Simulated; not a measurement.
# The cluster H3Au3: inputs that go wrong

2 inputs were typed for the cluster H3Au3. Each is run as it stands; the log then has to tell whether the result can be used.

Program: an electronic-structure code, Gaussian basis. Level of theory: the settings change from run to run. These are calculated values, not measurements.

1 further run of the same task is left out (set aside as unsound or not needed).

## (1) The relaxed structure

The structure was relaxed beforehand with PBE-D4 in a triple-zeta def2 set. Au takes a core potential in def2 sets; no spin-orbit term is included.

6 atoms, charge 0, spin multiplicity 1.

Atoms are counted from 1 here; the program's logs count them from 0.

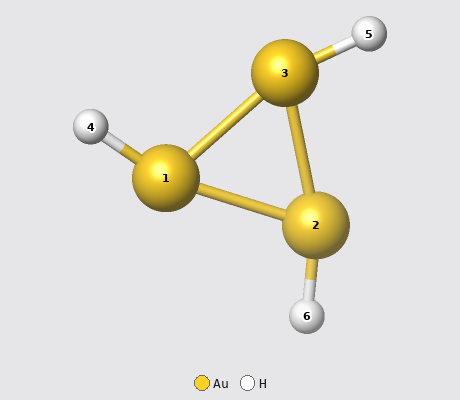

The structure; gold amber, hydrogen white; atoms are numbered from 1 in the order of the file.

## (2) Input 1

Input file in.yaml:

```yaml
crystal:
  periodic: [false, false, false]
  atoms:
    - {symbol: Au, position_ang: [-0.035527, -1.548224, 0.068467]}
    - {symbol: Au, position_ang: [-1.322077, 0.801718, -0.108187]}
    - {symbol: Au, position_ang: [1.358122, 0.746509, 0.039723]}
    - {symbol: H, position_ang: [1.082663, -2.644015, 0.178573]}
    - {symbol: H, position_ang: [1.748863, 2.265794, -0.007838]}
    - {symbol: H, position_ang: [-2.832044, 0.378228, -0.170739]}
basis:
  gaussian: {orbitals: def2-mTZVP}
hamiltonian: {xc: {name: HF}}
correlation: {method: mp2, frozen_orbitals: {Au: 9}}
scf: {omitted_lower_state_checks: [starts]}
output: {forces: true}
```

Launch:

```
> dft run in.yaml --threads 2 --pin off --events-out ev --progress --plain --max-ram 4352MiB
```

Standard output:

```text
Functional definition: HF
  name "HF"
  cite "Fock, Z. Phys. 61, 126 (1930) doi:10.1007/BF01340294"
  parent pbe
  exchange = exact_x
  correlation = 0
these checks for a lower state are left out or cut short: starts
Error: "frozen_orbitals" has no count for H
```

Run time: 0.05 s. Hardware: 2 threads of Arm Neoverse V2, shared host.

Diagnosis: The program refused the input. Frozen orbitals are typed for one element alone, and the program wants a count for each. To mend it, leave frozen_orbitals out, or give every element a count that its core really has.

## (3) Input 2

Input file in.yaml:

```yaml
crystal:
  periodic: [false, false, false]
  atoms:
    - {symbol: Au, position_ang: [-0.062140, -1.587657, 0.065797]}
    - {symbol: Au, position_ang: [-1.318980, 0.890998, -0.121563]}
    - {symbol: Au, position_ang: [1.341750, 0.791620, 0.106091]}
    - {symbol: H, position_ang: [1.123681, -2.715395, 0.251095]}
    - {symbol: H, position_ang: [1.850482, 2.328316, 0.013976]}
    - {symbol: H, position_ang: [-2.881386, 0.360170, -0.224578]}
basis:
  gaussian: {orbitals: def2-TZVP, fitting: {mean_field: def2-universal-jkfit}}
hamiltonian: {xc: {name: BHLYP}, dispersion: d3bj}
scf: {omitted_lower_state_checks: [starts]}
relax: {f_tol: 0.0001, max_steps: 3}
output: {forces: true}
```

The command is unchanged.

Standard output:

```text
Functional definition: BHLYP
  name "BHLYP"
  cite "Becke, J. Chem. Phys. 98, 1372 (1993) doi:10.1063/1.464304"
  cite "Becke, Phys. Rev. A 38, 3098 (1988) doi:10.1103/PhysRevA.38.3098"
  cite "Lee, Yang & Parr, Phys. Rev. B 37, 785 (1988) doi:10.1103/PhysRevB.37.785"
  parameter a = 0.5
  exchange = (1 - a)*b88_x + a*exact_x
  correlation = lyp_c
these checks for a lower state are left out or cut short: starts
795 factors; integrals over basis functions are off by at most 5.3e-1 eV
mean field evaluation 1: about -11116.6218 eV, gradient 2.8e1 eV
mean field evaluation 2: about -11116.3875 eV, gradient 3.4e1 eV
mean field evaluation 4: about -11118.1783 eV, gradient 1.9e0 eV
mean field evaluation 8: about -11118.1834 eV, gradient 3.6e-2 eV
mean field evaluation 16: about -11118.1834 eV, gradient 7.5e-5 eV
mean field -11118.18344681 eV, -408.5857054948 hartree, gradient 7.5e-5 eV, S^2 0.000000; 0 other end points of the search recorded, 0 dependent functions left out
the calculation of the forces begins
reference -11118.18364022 eV, -408.5857126024 hartree; 30, 30 occupied and 108, 108 virtual orbitals, 795 factors
relax step   1: F+E_penalty+E_count = -11118.58905701 eV  Δ(F+E_penalty+E_count) = +0.000e0 eV  max|allowed force component| = 1.321e0 eV/Å  Δτ_max = 0.0000 Å  (28 SCF iters, accepted)
these checks for a lower state are left out or cut short: starts, cluster_reference, orbital_swaps, neighbouring_geometries, increment
795 factors; integrals over basis functions are off by at most 4.0e-1 eV
mean field -11118.37619559 eV, -408.5927888819 hartree, gradient 2.3e-5 eV, S^2 0.000000; 0 other end points of the search recorded, 0 dependent functions left out
the calculation of the forces begins
reference -11118.37638506 eV, -408.5927958448 hartree; 30, 30 occupied and 108, 108 virtual orbitals, 795 factors
relax step   2: F+E_penalty+E_count = -11118.79093361 eV  Δ(F+E_penalty+E_count) = -2.019e-1 eV  max|allowed force component| = 4.215e-1 eV/Å  Δτ_max = 0.1963 Å  (34 SCF iters, accepted)
these checks for a lower state are left out or cut short: starts, cluster_reference, orbital_swaps, neighbouring_geometries, increment
795 factors; integrals over basis functions are off by at most 4.0e-1 eV
mean field -11118.39736558 eV, -408.5935668648 hartree, gradient 1.3e-5 eV, S^2 0.000000; 0 other end points of the search recorded, 0 dependent functions left out
the calculation of the forces begins
reference -11118.39755591 eV, -408.5935738593 hartree; 30, 30 occupied and 108, 108 virtual orbitals, 795 factors
relax step   3: F+E_penalty+E_count = -11118.80896698 eV  Δ(F+E_penalty+E_count) = -1.803e-2 eV  max|allowed force component| = 6.751e-2 eV/Å  Δτ_max = 0.0610 Å  (34 SCF iters, accepted)
Error: geometry relaxation did not converge after 3 steps: max|allowed force component| = 6.75e-2 eV/Å (threshold 1.0e-4). Raise `relax.max_steps` over both its present limit and 3, loosen `relax.f_tol`, or start from a geometry closer to equilibrium. Where this run's directory can be resumed (`checkpoint.write`), a resume goes on for up to `relax.max_steps` more
```

It took 13 s on 2 threads of Arm Neoverse V2, shared host.

Diagnosis: It stopped unconverged. The relaxation is allowed too few steps for its threshold. The start was also shaken off the relaxed geometry, so there is far to go. Fix: raise relax.max_steps.

## (4) How the tries ended

```tsv
input	level	ended	cause	time
1	MP2/def2-mTZVP	refused	frozen orbitals are typed for one element alone, and the program wants a count for each	0.05 s
2	BHLYP/def2-TZVP	not converged	the relaxation is allowed too few steps for its threshold	13 s
```

1 refused, 1 not converged. A refusal costs next to no computing time.
